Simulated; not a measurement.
## Single-point calculation, with input and output: C$_{3}$H$_{3}$BN$_{2}$

System: C$_{3}$H$_{3}$BN$_{2}$, SMILES CB(C#N)C#N.
Method: RKS B2PLYP (frozen core)/def2-TZVPP.

The geometry comes from this level: PBE0-D4/def2-TZVP.

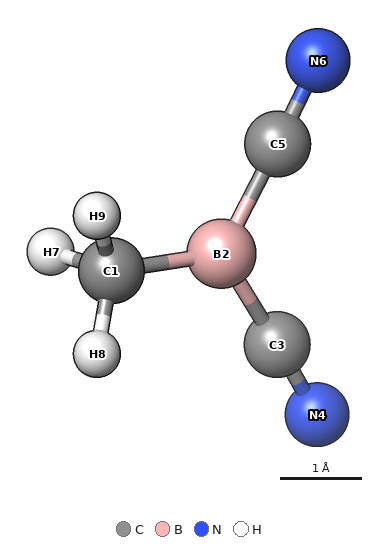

The structure (ball-and-stick view, seen at a tilt; atoms are numbered from 1 in the order of the input). Bond lengths as drawn: B–C 1.53 to 1.54 Å, C–H 1.09 to 1.10 Å and C–N 1.15 Å.

Input file:
```yaml
crystal:
  periodic: [false, false, false]
  atoms:
    - {symbol: C, position_ang: [-0.394005, -0.580926, 0.985187]}
    - {symbol: B, position_ang: [0.161533, 0.158400, -0.250984]}
    - {symbol: C, position_ang: [0.828026, -0.598990, -1.404130]}
    - {symbol: N, position_ang: [1.327428, -1.198518, -2.252318]}
    - {symbol: C, position_ang: [0.022239, 1.676266, -0.406521]}
    - {symbol: N, position_ang: [-0.094813, 2.819717, -0.490628]}
    - {symbol: H, position_ang: [-1.433917, -0.843712, 0.730168]}
    - {symbol: H, position_ang: [0.116727, -1.521314, 1.194107]}
    - {symbol: H, position_ang: [-0.444717, 0.042776, 1.878018]}
basis:
  gaussian: {orbitals: def2-TZVPP}
hamiltonian: {xc: {name: B2PLYP}}
```

Machine: 2 CPU threads, shared host.

Log:
```
Functional definition: B2PLYP
  name "B2PLYP"
  cite "Grimme, J. Chem. Phys. 124, 034108 (2006) doi:10.1063/1.2148954"
  cite "Becke, Phys. Rev. A 38, 3098 (1988) doi:10.1103/PhysRevA.38.3098"
  cite "Lee, Yang & Parr, Phys. Rev. B 37, 785 (1988) doi:10.1103/PhysRevB.37.785"
  parameter a = 0.53
  parameter c = 0.27
  exchange = (1 - a)*b88_x + a*exact_x
  correlation = (1 - c)*lyp_c + c*(mp2_os + mp2_ss)
1393 factors; integrals over basis functions are off by at most 1.2e-3 eV
mean field evaluation 1: about -6797.9377 eV, gradient 5.4e1 eV
mean field evaluation 2: about -6798.1605 eV, gradient 5.4e1 eV
mean field evaluation 4: about -6803.4570 eV, gradient 1.9e1 eV
mean field evaluation 8: about -6804.1970 eV, gradient 7.6e-1 eV
mean field evaluation 16: about -6804.1986 eV, gradient 2.5e-4 eV
mean field -6804.19856140 eV, -250.0496850799 hartree, gradient 3.0e-6 eV, S^2 0.000000; 0 other end points of the search recorded, 0 dependent functions left out
6 core orbitals not correlated: weight in the atoms' cores, before any rotation towards them, 1.000 or more for the frozen orbitals, at most 0.000 for the correlated occupied ones
reference -6804.19872468 eV, -250.0496910805 hartree; 14, 14 occupied and 208, 208 virtual orbitals, 1393 factors
second order -31.32115601 eV of doubles, -0.00000000 eV of singles
Total energy: -6812.65543680 eV, -250.3604695188 hartree
```

Key numbers:

| quantity | value |
| --- | --- |
| outcome | converged |
| total energy | −6812.6554 eV |
| mean-field energy | −6804.1987 eV |
| SCF solution under orbital rotations | stable |
| wall time | 9.5 s (CPU time 18 s) |
| peak memory | 0.56 GiB |
